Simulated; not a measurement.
# Charge state +1 of Cd_i (6-fold void) in CdS (F-43m)

One charge state (+1) of a self-interstitial in CdS (F-43m), run in a cell of 54 host atoms with 1 Cd put in.

Main program and level: unnamed code; plane-wave PAW DFT, r2SCAN; relaxation and single points of a defect supercell at fixed charge in a uniform background.

## Step 1: The starting structure

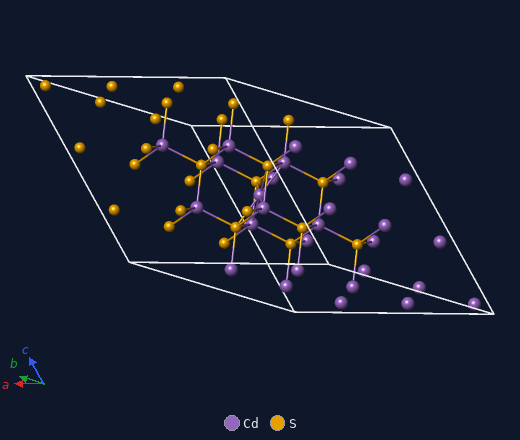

The starting structure, seen from a free direction (cadmium purple, sulfur orange). Bonds to atoms that aren't drawn are left out.

The cell holds 55 atoms: 28 Cd and 27 S. Cell: a = 12.471 Å, b = 12.471 Å, c = 12.471 Å, α = 60.0°, β = 60.0°, γ = 60.0°. It derives from CdS (space group F-43m). Nearest the centre at fractional (0.792, 0.792, 0.125): Cd55 at 0.00 Å, S54 at 2.44 Å, S32 at 2.44 Å, S44 at 2.44 Å, Cd37 at 2.44 Å, Cd13 at 2.44 Å, Cd51 at 2.44 Å, S50 at 3.82 Å. The cell carries charge +1.

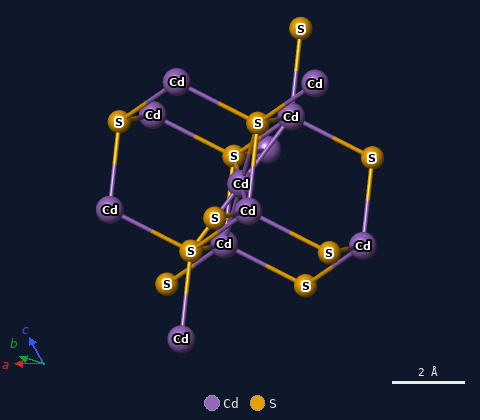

The atoms within 5 Å of the centre.

As a file:

```xyz
55
Lattice="0.0000 8.8180 8.8180 8.8180 0.0000 8.8180 8.8180 8.8180 0.0000" Properties=species:S:1:pos:R:3 pbc="T T T"
Cd    0.0000    0.0000    0.0000
S     4.4090    4.4090    4.4090
Cd    2.9393    2.9393    0.0000
S     7.3484    7.3484    4.4090
Cd    5.8787    5.8787    0.0000
S    10.2877   10.2877    4.4090
Cd    2.9393    0.0000    2.9393
S     7.3484    4.4090    7.3484
Cd    5.8787    2.9393    2.9393
S    10.2877    7.3484    7.3484
Cd    8.8180    5.8787    2.9393
S    13.2270   10.2877    7.3484
Cd    5.8787    0.0000    5.8787
S    10.2877    4.4090   10.2877
Cd    8.8180    2.9393    5.8787
S    13.2270    7.3484   10.2877
Cd   11.7574    5.8787    5.8787
S    16.1664   10.2877   10.2877
Cd    0.0000    2.9393    2.9393
S     4.4090    7.3484    7.3484
Cd    2.9393    5.8787    2.9393
S     7.3484   10.2877    7.3484
Cd    5.8787    8.8180    2.9393
S    10.2877   13.2270    7.3484
Cd    2.9393    2.9393    5.8787
S     7.3484    7.3484   10.2877
Cd    5.8787    5.8787    5.8787
S    10.2877   10.2877   10.2877
Cd    8.8180    8.8180    5.8787
S    13.2270   13.2270   10.2877
Cd    5.8787    2.9393    8.8180
S    10.2877    7.3484   13.2270
Cd    8.8180    5.8787    8.8180
S    13.2270   10.2877   13.2270
Cd   11.7574    8.8180    8.8180
S    16.1664   13.2270   13.2270
Cd    0.0000    5.8787    5.8787
S     4.4090   10.2877   10.2877
Cd    2.9393    8.8180    5.8787
S     7.3484   13.2270   10.2877
Cd    5.8787   11.7574    5.8787
S    10.2877   16.1664   10.2877
Cd    2.9393    5.8787    8.8180
S     7.3484   10.2877   13.2270
Cd    5.8787    8.8180    8.8180
S    10.2877   13.2270   13.2270
Cd    8.8180   11.7574    8.8180
S    13.2270   16.1664   13.2270
Cd    5.8787    5.8787   11.7574
S    10.2877   10.2877   16.1664
Cd    8.8180    8.8180   11.7574
S    13.2270   13.2270   16.1664
Cd   11.7574   11.7574   11.7574
S    16.1664   16.1664   16.1664
Cd    8.0832    8.0832   13.9619
```

The host's dielectric constants go in as inputs: 6.49 for the electrons alone, 10.34 with the ions, computed on the host (DFPT, PBEsol, on the r2SCAN cell), and a cell off the functional's own equilibrium shifts the ionic part.

The cell's shortest repeat is 12.5 Å.

Spin is on, and the cell's moment is fixed at 1 μB.

## Step 2: Relaxing the atoms, r2SCAN

Each atom starts 0.05 Å or so off its site in a random direction: a symmetric start keeps its symmetry, and would miss off-centre moves and Jahn–Teller distortions. Forces are taken at one point at (¼, ¼, ¼). The cell holds 1 electron fewer than the neutral one, with a uniform background that keeps it neutral on the whole. The electron count is odd, so at least one spin is unpaired; this run locks the moment at 1 μB.

qp1_M1.relax/input.yaml reads:

```yaml
crystal:
  lattice:
    - [0.0, 2.93934323, 2.93934323]
    - [2.93934323, 0.0, 2.93934323]
    - [2.93934323, 2.93934323, 0.0]
  atoms:
    - { symbol: Cd, position: [0.0, 0.0, 0.0] }
    - { symbol: S, position: [0.75, 0.75, 0.75] }
  supercell: [3, 3, 3]
  defects:
    - { interstitial: { symbol: Cd, position: [0.791667, 0.791667, 0.125] } }
total_charge: 1
basis:
  ecutwfc: 500
  xc_grid: 2
hamiltonian:
  xc: r2scan
  pseudopotentials: { kind: paw, paw: { folder: soft_1 } }
kpoints:
  mp_grid: { grid: [1, 1, 1], shift: [0.25, 0.25, 0.25] }
magnetization:
  spin_polarized: true
  initial_magnetization: 1
  spin_locking: { lock_magnetization: hard }
scf:
  occupations: { method: fixed }
  max_iter: 80
output:
  forces: true
  charged_corrections: { epsilon: 6.49, static_epsilon: 10.34 }
relax:
  f_tol: 0.02
  max_steps: 80
  random_displacement: { amplitude: 0.05, seed: 883 }
checkpoint:
  write: "../qp1_M1.relax.run"
  compress: false
  write_wavefunctions: true
  write_every: 100000
```

On the command line:

```console
$ dft run input.yaml --threads 32 --pin off --max-ram 56524MiB --backend cuda --events-out ev --progress --plain --runs-dir out --max-vram 78GiB
```

Output:

```text
[... repeated set-up lines and file paths are left out, and long positions are rounded to six places ...]
Warning: This run holds its total moment fixed (magnetization.spin_locking.lock_magnetization: hard) and mixes its density by anderson or broyden (scf.mixing.algorithm, typed or taken by auto). Slabs  [...]
Engine: dft, aarch64-unknown-linux-gnu
[...]
Pseudopotential: Cd, paw, valence charge 20, recommended cutoff 500 eV (meta_gga), soft_1/Cd.paw
Pseudopotential: S, paw, valence charge 6, recommended cutoff 500 eV (meta_gga), soft_1/S.paw
Functional definition: r2SCAN
[...]
Crystal: 55 atoms, lattice volume = 1371.338 Å³
Basis set: ecut = 500 eV, 34717 PW (Γ), exchange–correlation on 192×192×192 points (8 copies of the dense FFT grid, shifted against one another)
Bands: 434, of which v1, the nominal top of the filled ones, is band 361 counted from 1 (360 counted from 0)
[...]
SCF 3 converged in 7 iterations: F = -256015.264834 eV  dr2 = 7.92e-5
[...]
relax step   7: F+E_penalty+E_count = -256015.57079046 eV  Δ(F+E_penalty+E_count) = -1.036e-1 eV  max|allowed force component| = 2.284e-1 eV/Å  Δτ_max = 0.1928 Å  (7 SCF iters, dr2 threshold 5.40e-5 e [...]
[... the SCF cycles and remarks between the steps are left out from here to the last step ...]
relax step  10: F+E_penalty+E_count = -256015.76631316 eV  Δ(F+E_penalty+E_count) = -4.643e-3 eV  max|allowed force component| = 6.277e-2 eV/Å  Δτ_max = 0.0667 Å  (9 SCF iters, dr2 threshold 4.66e-7 e [...]
[...]
SCF 12 converged in 6 iterations: F = -256015.770642 eV  dr2 = 7.91e-7
[...]
relax step  13: F+E_penalty+E_count = -256015.77064223 eV  Δ(F+E_penalty+E_count) = -3.149e-8 eV  max|allowed force component| = 9.922e-3 eV/Å  Δτ_max = 0.0000 Å  (4 SCF iters, accepted)
[...]
--- Relaxed structure (13 steps of the walk, 13 accepted, 0 SCFs on fresh bases) ---
[...]
```

Elapsed: 20 s, on 1 × NVIDIA GB200 with 32 threads of Arm Neoverse V2, shared host; peak memory 3.3 GiB.

Step by step:

| step | energy less that of the first step (eV) | largest force component (eV/Å) |
| --- | --- | --- |
| 1 | 0.0000 | 4.3719 |
| 2 | -2.0973 | 1.3375 |
| 3 | -2.6092 | 0.2655 |
| 4 | -2.6706 | 0.1457 |
| 5 | -2.7195 | 0.2280 |
| 6 | -2.8116 | 0.2324 |
| 7 | -2.9152 | 0.2284 |
| 8 | -3.0263 | 0.1246 |
| 9 | -3.1060 | 0.0519 |
| 10 | -3.1107 | 0.0628 |
| 11 | -3.1141 | 0.0503 |
| 12 | -3.1150 | 0.0098 |
| 13 | -3.1150 | 0.0099 |

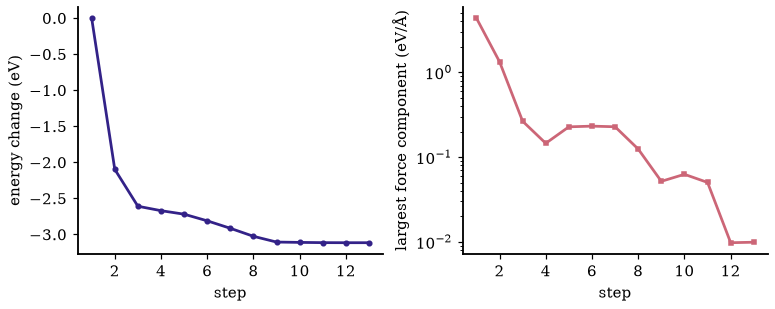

Energy and largest force along the relaxation.

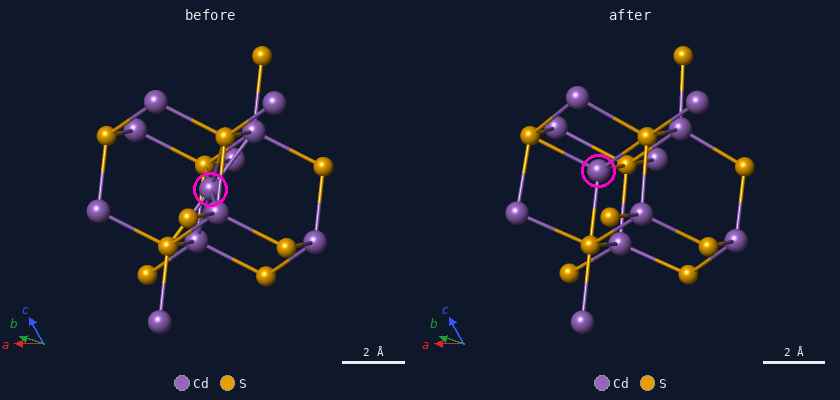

Before and after: the atoms that start within 5 Å of the centre. Cd55, which moves most, is ringed if it is among them.

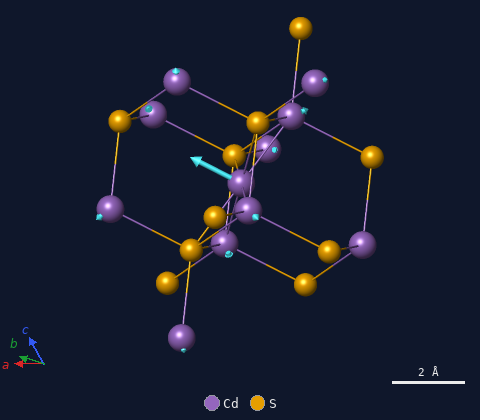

Displacements in the relaxation from the typed sites near the centre, scaled, the mean shift taken out; the longest in the cell stands for 1.25 Å.

The atoms that moved most (Å, from the sites as typed, ahead of the random displacement, the mean shift of all atoms taken out):

| atom | dx | dy | dz | length |
| --- | --- | --- | --- | --- |
| Cd55 | 0.721 | 0.721 | 0.721 | 1.248 |
| Cd13 | -0.209 | -0.012 | -0.012 | 0.210 |
| Cd51 | -0.012 | -0.012 | -0.209 | 0.210 |
| Cd37 | -0.012 | -0.209 | -0.012 | 0.210 |
| Cd15 | -0.022 | 0.188 | -0.022 | 0.191 |
| Cd39 | 0.188 | -0.022 | -0.022 | 0.191 |
| Cd1 | -0.022 | -0.022 | 0.188 | 0.191 |
| Cd9 | -0.075 | 0.039 | -0.075 | 0.113 |

The largest force component ends at 0.0099 eV/Å, within the tolerance of 0.02 eV/Å. The energy fell by 3.12 eV, counted from the randomly displaced start.

Neighbours of Cd55 at the end:

| atom | distance (Å) |
| --- | --- |
| S50 | 2.556 |
| S44 | 2.559 |
| S32 | 2.559 |
| S54 | 2.559 |
| Cd37 | 3.134 |
| Cd51 | 3.135 |
| Cd13 | 3.135 |
| Cd1 | 3.142 |
| Cd15 | 3.142 |
| Cd39 | 3.142 |

## Step 3: Single point

The relaxed structure is kept and the sampling changed to a 2×2×2 shifted mesh. This run also reports how far each state near the gap is spread, and the spin density at the nuclei.

The sampling is now a 2×2×2 shifted mesh.

qp1_M1.point/input.yaml reads:

```yaml
crystal:
  checkpoint: "../qp1_M1.relax.run"
  host: checkpoint
total_charge: 1
basis:
  ecutwfc: 500
  xc_grid: 2
hamiltonian:
  xc: r2scan
  pseudopotentials: { kind: paw, paw: { folder: soft_1 } }
kpoints:
  mp_grid: { grid: [2, 2, 2], shift: [0.5, 0.5, 0.5] }
magnetization:
  spin_polarized: true
  initial_magnetization: 1
  spin_locking: { lock_magnetization: hard }
scf:
  occupations: { method: fermi_dirac, width: 0.01 }
  max_iter: 80
output:
  forces: true
  eigenvalues: true
  charged_corrections:
    epsilon: 6.49
    static_epsilon: 10.34
    defect_position: [0.791667, 0.791667, 0.125]
  eigenstates: { localisation: true }
  populations: true
  efg: {}
checkpoint:
  read: "../qp1_M1.relax.run"
  write: "../qp1_M1.point.run"
  compress: false
  write_wavefunctions: false
  write_every: 100000
```

Output:

```text
[...]
crystal.checkpoint: the structure is that of <dir>, a `relax` run, at its step 13: its result, under r2scan at a charge of 1 e; 55 atoms read, 0 with a starting moment; crystal.structure_sha256 for th [...]
Cd: output.efg is read without spin–orbit coupling, which moves field gradients at and beside such atoms by some per cent and up to a factor of two; PAW files take it under magnetization.noncollinear  [...]
[...]
Crystal: 55 atoms, lattice volume = 1371.338 Å³
Basis set: ecut = 500 eV, 34717 PW (Γ), exchange–correlation on 192×192×192 points (8 copies of the dense FFT grid, shifted against one another)
[...]
k-points: 4 of 8 (time reversal used)
[...]
SCF iter   1: F=—  HF=-256017.129954 eV  |F-HF|=—  |Δ(HF+E_count)|=         —  Δρ=7.90e-4 (↑7.83e-4 ↓7.90e-4)  dr2=6.98e-2  dr2_τ=4.75e-4  dr2_m=1.21e-3  M=1.000 μB ∫|m|=1.049 μB  β_m=1.20  ethr=9.35e [...]
[...]
SCF 1 converged in 12 iterations: F = -256017.128315 eV  dr2 = 1.25e-8
[...]
SCF converged after 12 iterations
[...]
--- Löwdin populations: 55 sites ---
[...]
spilling = 0.007081 (of n_electrons = 721.000000)
[...]
```

Elapsed: 11 s, on 1 × NVIDIA GB200 with 32 threads; peak memory 3.9 GiB.

Under r2SCAN at a 2×2×2 shifted mesh the largest force component on this structure is 0.17 eV/Å, so it isn't at rest in these settings.

From eigenstates.tsv, first k-point; energies on the run's zero. The participation number counts the atoms that a state is spread over, of 55; bands count from 0.

| spin | band | energy (eV) | occupation | participation | largest share on | share |
| --- | --- | --- | --- | --- | --- | --- |
| down | 354 | 6.046 | 1.00 | 30.9 | S8 | 0.04 |
| down | 355 | 6.089 | 1.00 | 36.9 | S4 | 0.06 |
| down | 356 | 6.213 | 1.00 | 38.4 | S2 | 0.04 |
| down | 357 | 6.213 | 1.00 | 38.4 | S4 | 0.04 |
| down | 358 | 6.550 | 1.00 | 36.4 | S6 | 0.04 |
| down | 359 | 6.550 | 1.00 | 36.4 | S22 | 0.04 |
| down | 360 | 8.468 | 0.00 | 46.4 | Cd55 | 0.05 |
| down | 361 | 9.363 | 0.00 | 20.1 | Cd55 | 0.17 |
| down | 362 | 9.808 | 0.00 | 46.5 | Cd3 | 0.06 |
| down | 363 | 10.044 | 0.00 | 43.6 | Cd3 | 0.06 |
| down | 364 | 10.136 | 0.00 | 35.3 | Cd13 | 0.06 |
| up | 355 | 6.076 | 1.00 | 35.8 | S4 | 0.06 |
| up | 356 | 6.198 | 1.00 | 38.2 | S4 | 0.04 |
| up | 357 | 6.198 | 1.00 | 38.2 | S4 | 0.04 |
| up | 358 | 6.536 | 1.00 | 36.1 | S6 | 0.05 |
| up | 359 | 6.536 | 1.00 | 36.1 | S22 | 0.05 |
| up | 360 | 8.390 | 1.00 | 40.3 | Cd55 | 0.07 |
| up | 361 | 9.254 | 0.00 | 21.6 | Cd55 | 0.16 |
| up | 362 | 9.770 | 0.00 | 45.8 | Cd3 | 0.06 |
| up | 363 | 10.007 | 0.00 | 43.4 | Cd3 | 0.06 |
| up | 364 | 10.086 | 0.00 | 33.8 | Cd13 | 0.06 |
| up | 365 | 10.087 | 0.00 | 33.8 | Cd51 | 0.07 |

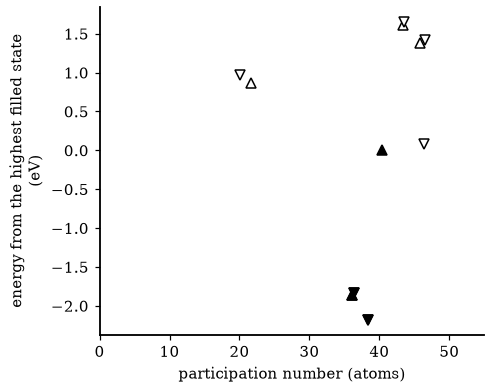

States next to the filling edge at the first k-point: energy against spread. Filled marks are occupied, open marks empty; triangles up and down are the spins.

The largest moments in the atoms' spheres: Cd55 0.04, S32 0.04, S44 0.04, S54 0.04, S50 0.04, Cd3 0.02 μB.

Contact couplings A = (2/3) μ0 ge μB gN μN ρs / (2S h), for each element's most abundant magnetic isotope:

| atom | isotope | distance from the centre (Å) | contact spin density (e/Å³) | A (MHz) |
| --- | --- | --- | --- | --- |
| Cd55 | 111Cd | 1.25 | 15.4 | -2170.5 |
| Cd3 | 111Cd | 6.42 | 4.85 | -683.7 |
| Cd9 | 111Cd | 4.91 | 4.08 | -576.2 |
| Cd5 | 111Cd | 4.92 | 4.08 | -576.1 |
| Cd21 | 111Cd | 4.92 | 4.08 | -576.1 |
| Cd39 | 111Cd | 3.99 | 1.35 | -190.2 |
| Cd15 | 111Cd | 3.99 | 1.35 | -190.2 |
| Cd1 | 111Cd | 3.99 | 1.35 | -190.1 |
| Cd13 | 111Cd | 2.62 | 1.29 | -182.6 |
| Cd37 | 111Cd | 2.63 | 1.29 | -182.6 |

From the caveats of place-levels on the r2SCAN run of this state at a 2×2×2 shifted mesh, each cut to its opening words:

- charge +1 (1 μB): it parts from the run at its places by a charge that spreads by about 2.8 Å along one vector (1.8 Å or more is wide), by its potential at epsilon 6.49, taken [...]
- charge +1 (1 μB): a band-filling correction moves a carrier to the host's band edge, which changes its energy by -0.302 eV
- charge +1 (1 μB): its moments are held at its close (magnetization.spin_locking), by a field of 0.285 eV a Bohr magneton, and its energy and levels are of the state that this [...]
- charge +1 (1 μB): flagged: stability check not made

## Step 4: Results

```
charge                                                                 : +1
total moment                                                           : 1.00 μB, locked in the input
energy gained in the first finished relaxation of this state as set up : 3.12 eV, from the start as set up
largest displacement from the places given at the start                : 1.25 Å
neighbours of Cd55                                                     : S 2.56, S 2.56, S 2.56, S 2.56, Cd 3.13, Cd 3.13, Cd 3.13, Cd 3.14, Cd 3.14, Cd 3.14 Å
states at the filling edge                                             : highest filled above lowest empty
```

**Reading.** At charge +1 the cell relaxes by 3.12 eV from its start (a figure that depends in part on that start) in its first finished relaxation; after the last one (r2SCAN) atoms stand up to 1.25 Å from the places given at the start. place-levels (r2SCAN) holds charge +1 at 1 μB, and puts (+2/+1) at 1.55 eV (with band filling) and (+1/0) at 1.89 eV (with band filling) (no change of the lowest state) above the valence top, with a gap of 1.54 eV. The energy fell by 3.115 eV from the randomly displaced start; against the sites as typed, Cd55 ends farthest off, by 1.25 Å, once the mean shift is taken out. Cd55 ends 1.25 Å from where it was put, so the defect's name tells the start alone. Against a neutral run at the same places, place-levels reads the difference in charge as wide (2.79 Å where it is widest against the cell, wide from 1.76 Å); the carrier so read can be that of either run. Under r2SCAN at a 2×2×2 shifted mesh, the highest filled level lies above the lowest empty one, over k-points or spin channels, under a smearing of 0.01 eV. Under r2SCAN at a 2×2×2 shifted mesh, the place-levels run that reads this state adds a band-filling term of -0.30 eV, which it does where it finds carriers beyond a band edge of the host. Under r2SCAN the spin or a carrier reads as spread out; as far as it is, those hyperfine couplings shrink as the cell grows and aren't those of a centre alone. What this leaves open: r2SCAN makes the gap too small and tends to spread out bound carriers; spin–orbit coupling, which can matter with heavy atoms, is left out; force components of up to 0.17 eV/Å remain in a run at the final settings.

[Logs are printed without paths, hosts, clocks, repeated set-up lines and the standing remarks that a program may print on its own settings, such as how far it seeks lower states.]

[Hosts, paths, dates, database ids (printed as entryN), source tags and the programs' standing remarks are cut or masked in the printed files.]

[A defect's name tells the site on which it was built; relaxed atoms can leave that site.]

[For some hosts the program warned that the k-mesh of the response run may be too coarse for force constants and the static dielectric constant; such warnings are not shown here.]
